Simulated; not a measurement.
Single-point calculation, with input and output: NaMoO2

- system: NaMoO2 (R-3m, 4 atoms in the cell)
- method: DFT PBE, scalar-relativistic, plane waves, PAW, spin-polarised

The structure derives from a Materials Project entry. It belongs to a series of runs on one base structure; here: volume fm: 0.96 V/V0. Figures and captions count atoms from 1; the log counts them from 0 in places.

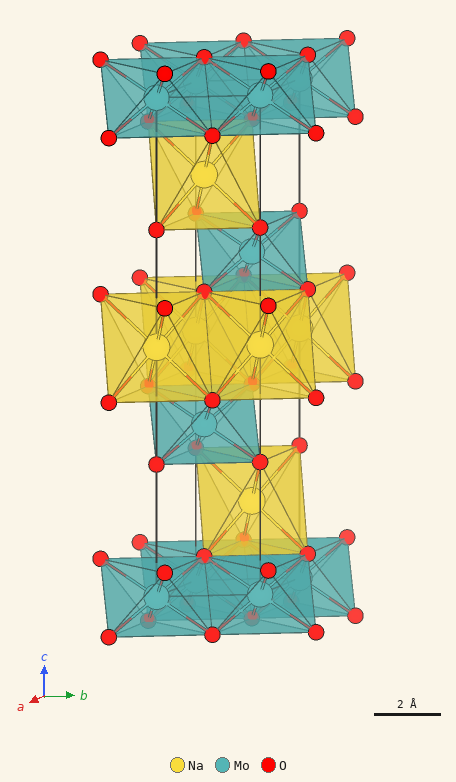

*The input geometry (polyhedral view of the cell 3 times as large as that of the calculation, set on its symmetry axes, seen slightly off an axis; polyhedra are completed across the faces of the cell).*

### The input
```yaml
crystal:
  lattice:
    - [1.5949244032, 0.9208300336, 5.1487768545]
    - [-1.5949244032, 0.9208300336, 5.1487768545]
    - [0.0, -1.8416600671, 5.1487768545]
  atoms:
    - { symbol: Na, position: [0.5, 0.5, 0.5] }
    - { symbol: Mo, position: [0.0, 0.0, 0.0], spin: 1.0 }
    - { symbol: O, position: [0.26510395, 0.26510395, 0.26510395] }
    - { symbol: O, position: [0.73489605, 0.73489605, 0.73489605] }
basis:
  ecutwfc: 420
kpoints:
  mp_grid: { grid: [12, 12, 12] }
hamiltonian:
  xc: pbe
scf:
  occupations: { method: gaussian, width: 0.01 }
  lower_state_search: "off"
output:
  forces: true
  stress: true
  eigenvalues: true
  populations: true
  write_density: true
  write_potential: true
  elf: true
  volumetric_format: npy
magnetization:
  spin_polarized: true
```

Machine: 1 thread of Arm Neoverse V2, 24 GiB of memory available, shared host.

Launch command:
```bash
dft run input.yaml --threads 1 --pin off --max-ram 2560MiB --backend cpu --events-out ev --progress --plain --runs-dir out
```

### What the program printed
```
basis.fft_grid_basis auto: the FFT boxes are laid along the combinations [[1, -1, 0], [0, 1, 0], [0, -1, 1]] of the cell's own vectors, 3.190, 5.468 and 3.190 Å long. The dense box has 24×40×24 points. Along the cell's own vectors, as sized, it would have 40×40×40, 2.78 times as many. Of the 12 symmetry operations that the crystal satisfies within crystal.symmetry.tolerance (time reversal apart; of a slab, those that keep its plane) the dense box along the cell's own vectors carries 12, and the one as laid loses 8 of those. basis.fft_grid_basis: typed keeps the cell's own vectors: state it where this run's energies or levels are differenced outside the engine with another run's, or held beside a run that keeps those vectors. Those combinations have planes normal to reciprocal vector 3, as the cell's own vectors have. Each planar average written beside output.write_density, output.write_potential has a row for each plane of the box: 24. The volumetric files lie along those combinations, not along the cell's own vectors: a cube or XSF file states them, and fields.json those of NumPy files.
Engine: dft, aarch64-unknown-linux-gnu
Pseudopotentials: kind: paw
Pseudopotential: Na, paw, valence charge 9, recommended cutoff 420 eV (normal), Na.paw
Pseudopotential: Mo, paw, valence charge 14, recommended cutoff 420 eV (normal), Mo.paw
Pseudopotential: O, paw, valence charge 6, recommended cutoff 420 eV (normal), O.paw
Functional definition: PBE
  parameter kappa = 0.804
  parameter beta = 0.06672455060314922
  exchange = pbe_x(kappa = kappa, mu = beta*pi^2/3)
  correlation = pbe_c(beta = beta)
Crystal: 4 atoms, lattice volume = 45.371 Å³
Basis set: ecut = 420 eV, 905 PW (Γ), FFT grids on a1−a2, a2, −a2+a3, exchange–correlation on 48×80×48 points (8 copies of the dense FFT grid, shifted against one another)
Bands: 22, of which v1, the nominal top of the filled ones, is band 18 counted from 1 (17 counted from 0)
Symmetry: 12 space group operations
Space group: R-3m (ITA 166), of the structure as read, at distance tolerance 3.6e-5 Å
Magnetic group: BNS 166.97 (UNI 1327), of the structure as read, at distance tolerance 3.6e-5 Å
k-points: 189 of 1728
Non-local potential: Na, projectors of the file, l = 0: 3, l = 1: 2, l = 2: 1
Non-local potential: Mo, projectors of the file, l = 0: 3, l = 1: 2, l = 2: 2, l = 3: 1
Non-local potential: O, projectors of the file, l = 0: 2, l = 1: 2, l = 2: 1
PAW form: soft (Blöchl's): semilocal exchange-correlation on the pseudo side does not see the compensation charge
PAW one-centre angular grid: Na, 110 points (default); XC on 64 Gauss nodes
PAW one-centre angular grid: Mo, 590 points (default); XC on 64 Gauss nodes
PAW one-centre angular grid: O, 110 points (default); XC on 64 Gauss nodes
Initial density: superposition of atomic densities (chi_scale 0.1, normalization cell, long waves kept (reshape's long-wave potential 0.16 eV rms))
Starting moments: Σ|m| = 1 μB on 1 of 4 sites
Initial wavefunctions: pseudopotential atomic-orbital guess
Functional: x = pbe(κ = 0.804, μ = 0.2195149727645171), c = pbe(β = 0.06672455060314922)
SCF iter   1: F=—  HF=-7581.080456 eV  |F-HF|=—  |Δ(HF+E_count)|=         —  Δρ=7.56e-2 (↑7.56e-2 ↓5.31e-2)  dr2=1.31e1  dr2_m=2.17e-1  M=0.458 μB ∫|m|=0.468 μB  β_m=0.30  ethr=3.10e-3  ⟨swp⟩=5.8  Hψ=32877  notcnv=0
preconditioner: auto → Kerker (q_TF=auto, 2.613 Å⁻¹)  [metal: Δε(μ)=0.005 eV  Ē_g=11.622 eV  σ=0.010 eV  W_gap=0.28  n_scr=16 (ndim 8)  ℏωp=24.0 eV  f_vac=0.000  D(μ)=2.69/eV (n_scr^D=28)]
spin=Collinear: Kerker preconditioning applied to the charge; magnetization (m = ρ↑ − ρ↓) channel mixes plain (no charge-response kernel on spin).
SCF iter   2: F=—  HF=-7579.386715 eV  |F-HF|=—  |Δ(HF+E_count)|=    1.69e0  Δρ=4.70e-2 (↑4.70e-2 ↓3.47e-2)  dr2=5.38e0  dr2_m=1.03e-1  M=0.482 μB ∫|m|=0.485 μB  β_m=0.30  ethr=3.10e-3  ⟨swp⟩=2.9  Hψ=18843  notcnv=0  defer=199
SCF iter   3: F=—  HF=-7578.277106 eV  |F-HF|=—  |Δ(HF+E_count)|=    1.11e0  Δρ=2.24e-2 (↑2.09e-2 ↓2.24e-2)  dr2=1.05e0  dr2_m=5.74e-2  M=0.426 μB ∫|m|=0.430 μB  β_m=0.30  ethr=3.10e-3  ⟨swp⟩=2.3  Hψ=17479  notcnv=0  defer=192
SCF iter   4: F=—  HF=-7577.988194 eV  |F-HF|=—  |Δ(HF+E_count)|=   2.89e-1  Δρ=1.34e-2 (↑1.17e-2 ↓1.34e-2)  dr2=2.06e-1  dr2_m=2.95e-2  M=0.429 μB ∫|m|=0.432 μB  β_m=0.30  ethr=3.00e-3  ⟨swp⟩=2.1  Hψ=12872  notcnv=0  defer=176
SCF iter   5: F=—  HF=-7577.932969 eV  |F-HF|=—  |Δ(HF+E_count)|=   5.52e-2  Δρ=9.11e-3 (↑8.01e-3 ↓9.11e-3)  dr2=7.41e-2  dr2_m=1.68e-2  M=0.421 μB ∫|m|=0.423 μB  β_m=0.30  ethr=5.88e-4  ⟨swp⟩=2.2  Hψ=10299  notcnv=0  defer=176
SCF iter   6: F=—  HF=-7577.910985 eV  |F-HF|=—  |Δ(HF+E_count)|=   2.20e-2  Δρ=6.09e-3 (↑6.09e-3 ↓5.74e-3)  dr2=8.78e-3  dr2_m=1.00e-2  M=0.410 μB ∫|m|=0.412 μB  β_m=0.30  ethr=2.12e-4  ⟨swp⟩=2.7  Hψ=15601  notcnv=0  defer=176
SCF iter   7: F=—  HF=-7577.915786 eV  |F-HF|=—  |Δ(HF+E_count)|=   4.80e-3  Δρ=4.16e-3 (↑4.16e-3 ↓3.53e-3)  dr2=1.54e-3  dr2_m=5.84e-3  M=0.404 μB ∫|m|=0.405 μB  β_m=0.30  ethr=2.51e-5  ⟨swp⟩=2.0  Hψ=15932  notcnv=0  defer=176
Mixer restart at iter 7: flushing history
spin-set hold released at iteration 7 (site moments contracting): the magnetisation degrees of freedom join the quasi-Newton model from the next iteration; the mixer history was flushed
SCF iter   8: F=—  HF=-7577.917146 eV  |F-HF|=—  |Δ(HF+E_count)|=   1.36e-3  Δρ=3.06e-3 (↑3.06e-3 ↓2.72e-3)  dr2=9.35e-4  dr2_m=3.31e-3  M=0.403 μB ∫|m|=0.405 μB  β_m=0.65  ethr=4.40e-6  ⟨swp⟩=1.8  Hψ=9185  notcnv=0  defer=175
SCF iter   9: F=—  HF=-7577.919659 eV  |F-HF|=—  |Δ(HF+E_count)|=   2.51e-3  Δρ=6.77e-4 (↑6.77e-4 ↓4.81e-4)  dr2=2.01e-4  dr2_m=1.21e-4  M=0.395 μB ∫|m|=0.401 μB  β_m=0.82  ethr=2.67e-6  ⟨swp⟩=2.1  Hψ=16302  notcnv=0  defer=175
SCF iter  10: F=—  HF=-7577.919890 eV  |F-HF|=—  |Δ(HF+E_count)|=   2.31e-4  Δρ=3.63e-4 (↑3.56e-4 ↓3.63e-4)  dr2=1.11e-4  dr2_m=3.53e-5  M=0.396 μB ∫|m|=0.407 μB  β_m=0.91  ethr=5.75e-7  ⟨swp⟩=2.0  Hψ=14754  notcnv=0  defer=175
SCF iter  11: F=—  HF=-7577.919956 eV  |F-HF|=—  |Δ(HF+E_count)|=   6.59e-5  Δρ=2.19e-4 (↑2.00e-4 ↓2.19e-4)  dr2=3.16e-5  dr2_m=1.22e-5  M=0.399 μB ∫|m|=0.414 μB  β_m=0.89  ethr=3.18e-7  ⟨swp⟩=2.0  Hψ=15062  notcnv=0  defer=175
SCF iter  12: F=—  HF=-7577.920028 eV  |F-HF|=—  |Δ(HF+E_count)|=   7.20e-5  Δρ=9.99e-5 (↑9.99e-5 ↓7.76e-5)  dr2=8.91e-7  dr2_m=3.12e-6  M=0.402 μB ∫|m|=0.419 μB  β_m=0.94  ethr=9.02e-8  ⟨swp⟩=2.0  Hψ=14769  notcnv=0  defer=173
SCF iter  13: F=—  HF=-7577.920032 eV  |F-HF|=—  |Δ(HF+E_count)|=   4.62e-6  Δρ=3.04e-5 (↑3.04e-5 ↓2.90e-5)  dr2=1.41e-7  dr2_m=3.27e-7  M=0.402 μB ∫|m|=0.421 μB  β_m=0.90  ethr=2.55e-9  ⟨swp⟩=2.1  Hψ=14858  notcnv=0  defer=173
iter 14 did not close the SCF: its close was put off for a magnetic moment that had not settled (scf_convergence_deferred on its scf_iter line)
SCF iter  14: F=-7577.920033 eV  HF=-7577.920033 eV  |F-HF|=1.59e-8  |Δ(HF+E_count)|=   1.05e-7  Δρ=7.27e-6 (↑7.27e-6 ↓6.40e-6)  dr2=2.13e-8  dr2_m=1.66e-8  M=0.402 μB ∫|m|=0.420 μB  β_m=0.95  ethr=2.86e-10  ⟨swp⟩=10.4  Hψ=56711  notcnv=0
iter 15 did not close the SCF: its close was put off for a magnetic moment that had not settled (scf_convergence_deferred on its scf_iter line)
SCF iter  15: F=-7577.920033 eV  HF=-7577.920033 eV  |F-HF|=8.39e-10  |Δ(HF+E_count)|=   3.71e-8  Δρ=2.64e-6 (↑2.64e-6 ↓2.14e-6)  dr2=7.44e-9  dr2_m=1.87e-9  M=0.402 μB ∫|m|=0.421 μB  β_m=0.97  ethr=6.09e-11  ⟨swp⟩=5.1  Hψ=44588  notcnv=0
iter 16 did not close the SCF: its close was put off for a magnetic moment that had not settled (scf_convergence_deferred on its scf_iter line)
SCF iter  16: F=-7577.920033 eV  HF=-7577.920033 eV  |F-HF|=6.80e-10  |Δ(HF+E_count)|=   5.21e-9  Δρ=8.96e-7 (↑7.54e-7 ↓8.96e-7)  dr2=1.18e-9  dr2_m=1.92e-10  M=0.402 μB ∫|m|=0.421 μB  β_m=0.99  ethr=2.12e-11  ⟨swp⟩=4.3  Hψ=42343  notcnv=0
SCF iter  17: F=-7577.920033 eV  HF=-7577.920033 eV  |F-HF|=1.36e-11  |Δ(HF+E_count)|=  6.37e-12  Δρ=5.09e-7 (↑5.09e-7 ↓3.22e-7)  dr2=9.76e-11  dr2_m=6.26e-11  M=0.402 μB ∫|m|=0.421 μB  ethr=3.37e-12  ⟨swp⟩=4.1  Hψ=42615  notcnv=0
SCF 1 converged in 17 iterations: F = -7577.920033 eV  dr2 = 9.76e-11
  greatest PAW one-centre occupation: 0.999 electrons in one spin orbital (limit 2), on the Na atom at site 0 (counted from 0), in its partial waves of l = 0
```

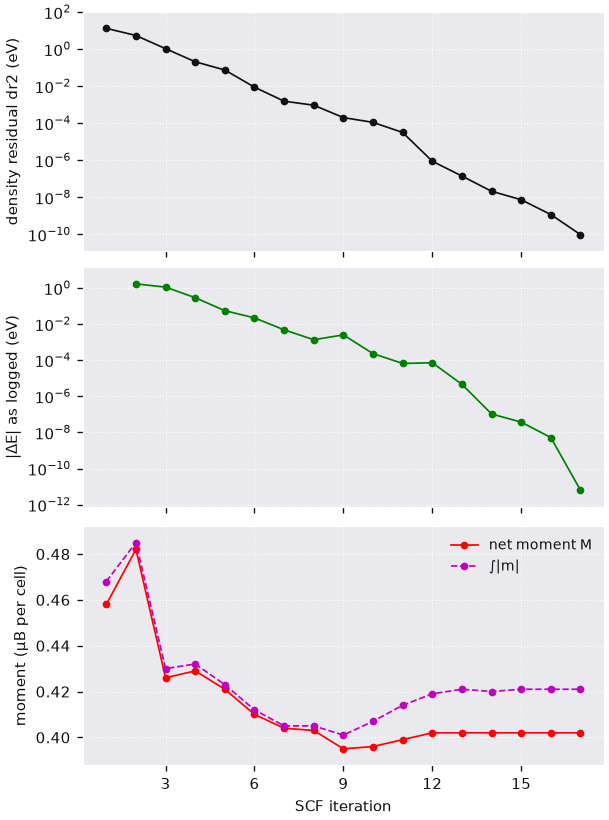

*Convergence of the self-consistent field: density residual dr2, size of the energy change and magnetic moment against the SCF iteration.*

The residual falls at every step. The net moment stays at 0.4 μB per cell.

```
SCF converged after 17 iterations
Magnetization: 0.4024 μB (17.7012 up, 17.2988 down)
Absolute magnetization: 0.4212 μB (∫|ρ↑−ρ↓|, with the PAW one-centre terms)
Spin contamination: 0.0094 ħ² per cell (⟨S²⟩ above its minimum at these occupations)
Per-site moments (μB) at R_I (Å): [(3.4739163387305524e-5, 0.9851426090401365), (0.22047515061983788, 0.8752783001426847), (0.030941880030840828, 0.8752783001426847), (0.03094188003084079, 0.8752783001426847)]
Free energy (F): -7577.920033 eV
Harris-Foulkes:  -7577.920033 eV  (|F-HF|=1.36e-11)
Internal energy: -7577.919859 eV  (E = F + TS)
E sigma→0 (E₀):  -7577.919946 eV
Entropy (-TS):   -0.000174 eV (-0.043 meV/atom)
Fermi energy:    13.041323 eV
--- Per-component energies (eV) ---
  E_band       = -294.682758
  E_kinetic    = 913.377012
  E_local      = -2722.779717  (includes V_loc(G=0)·N_el)
  E_nonlocal   = 355.392297
  E_hartree    = 940.606703
  E_xc         = -369.927881
  E_vxc        = -467.319498  (∫ρ·V_xc dr)
  E_paw        = -3780.407268  (= ΣΔE_a)
  E_vpaw       = -254.571105  (= ΣTr[D̂ρ^β])
  E_aug_tail   = 0.004959  (compensation charges beyond the density's cutoff)
  E_ewald      = -2914.185964
  E_smearing   = -0.000174  (= −TS)
  E_closure    = 0.000000  (closes the sum)
  Σ components = -7577.920033   (vs F -7577.920033, Δ=0.00e0)
--- Forces (eV/Å), atoms counted from 1 ---
  atom   1  Na     0.00000000    -0.00000000     0.00000000
  atom   2  Mo    -0.00000000     0.00000000     0.00000000
  atom   3  O     -0.00000000    -0.00000000    -1.20829865
  atom   4  O      0.00000000     0.00000000     1.20829865
  max |Σ_I F_I| component: 4.44e-16 eV/Å
--- Stress (GPa, compression-positive) ---
       -7.198976       0.000000       0.000000
        0.000000      -7.198976       0.000000
        0.000000       0.000000      14.750173
  P = ⅓ Tr σ = 0.1174 GPa (1.174 kbar)
--- Band table (eV; the first three rows and the last of 378) ---
  k-point 0 ↑: bands = ["-49.2866", "-39.5724", "-23.3480", "-23.3480", "-23.2449", "-11.5701", "-11.4398", "-11.4398", "-7.7896", "-6.3812", "4.9712", "5.6618", "5.6618", "8.6004", "8.6491", "8.6491", "11.8478", "11.8478", "13.4007", "14.5169", "16.2898", "16.2898"]
  k-point 1 ↑: bands = ["-49.2839", "-39.5716", "-23.3790", "-23.3542", "-23.2382", "-11.5665", "-11.4526", "-11.4420", "-7.7140", "-6.4288", "5.0817", "5.6634", "5.7296", "8.2955", "8.5203", "8.6394", "11.9092", "12.0114", "13.4442", "14.7498", "16.0559", "16.2755"]
  k-point 2 ↑: bands = ["-49.2765", "-39.5695", "-23.4628", "-23.3711", "-23.2198", "-11.5561", "-11.4866", "-11.4479", "-7.5131", "-6.5497", "5.3347", "5.7406", "5.9072", "7.5142", "8.2394", "8.6997", "11.9920", "12.3864", "13.4670", "15.0834", "16.0813", "16.2547"]
  k-point 188 ↓: bands = ["-49.0722", "-39.5725", "-23.1045", "-23.0654", "-23.0654", "-11.5987", "-11.4399", "-11.4399", "-7.5303", "-6.5359", "5.7941", "5.7941", "5.8036", "7.4124", "8.6214", "8.6214", "12.2544", "12.2544", "13.2845", "16.4732", "16.4732", "16.5590"]
--- Löwdin populations: 4 sites ---
  site symbol       q [e]    m [muB]
     0     Na      8.2543     0.0020
     1     Mo     13.0821     0.3306
     2      O      6.7666     0.0335
     3      O      6.7666     0.0335
  spilling = 0.003728 (of n_electrons = 35.000000)
```

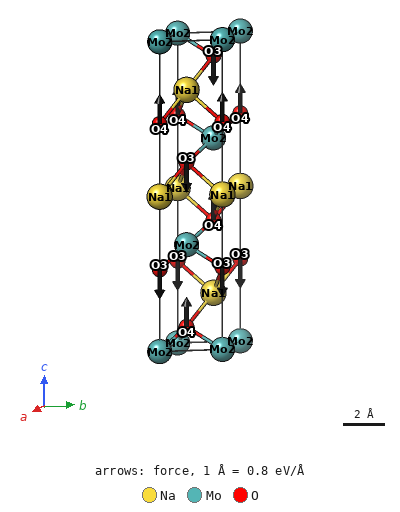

*Forces on the atoms as black arrows (ball-and-stick view of the cell 3 times as large as that of the calculation, set on its symmetry axes, seen slightly off an axis; atoms are numbered from 1 in the order of the input).*

The largest act on O3, O4 (1.21 eV/Å). The geometry is not a stationary point of this energy.

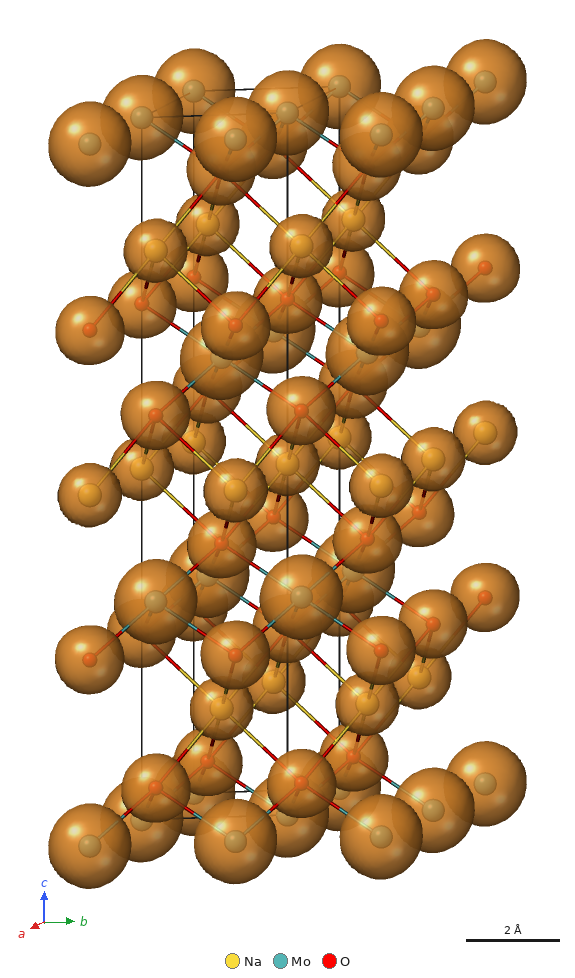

*Isosurface of the valence charge density (pseudo) at 1 e/Å³ (orange), seen slightly off an axis. Sticks mark near contacts. The outline is the cell set on symmetry axes.*

At this value the density breaks into separate islands; it holds about 70 % of the electrons treated as valence (semicore included). It is pinched off along the Mo–O (2.12 Å) and Na–O (2.39 Å) contacts. On the grid the lowest density along these lines, outside the cores, is 0.59 e/Å³ (Mo–O, 2.12 Å) and 0.13 e/Å³ (Na–O, 2.39 Å). The fields are those of the smooth PAW valence density.

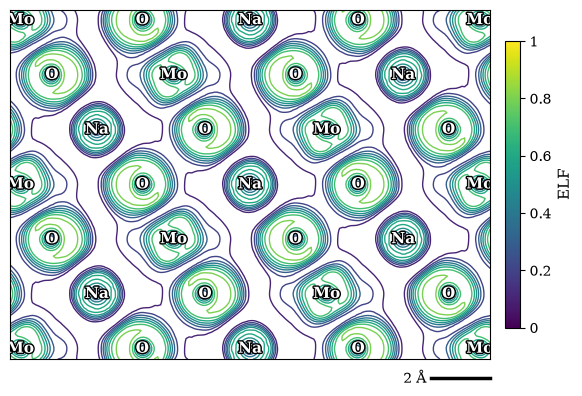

*ELF on the (110) plane of the conventional cell.*

The section cuts through Na, Mo and O sites. Mo–O (2.12 Å): the ELF is about 0.15 at the midpoint; no shared pair; the contact is polar. Na–O (2.39 Å): the ELF is about 0.10 at the midpoint (a polar contact without a shared pair, in a metal). The strong features right at Na and Mo lie inside the PAW spheres (semicore, d or f shells) and say nothing about bonding.

### Key numbers

| quantity | value |
| --- | --- |
| outcome | converged |
| space group (tolerance 0.01 Å) | R-3m (166) |
| electrons treated | 35 |
| free energy | −7577.9200 eV |
| Fermi energy | 13.041 eV |
| gap on the k-point mesh | none (metallic) |
| net moment of the cell | 0.40 μB |
| integrated absolute moment | 0.42 μB |
| pressure | 0.12 GPa |
| largest force (length of the vector) | 1.208 eV/Å |
| wall time | 39 s |
| peak memory | 0.51 GiB |
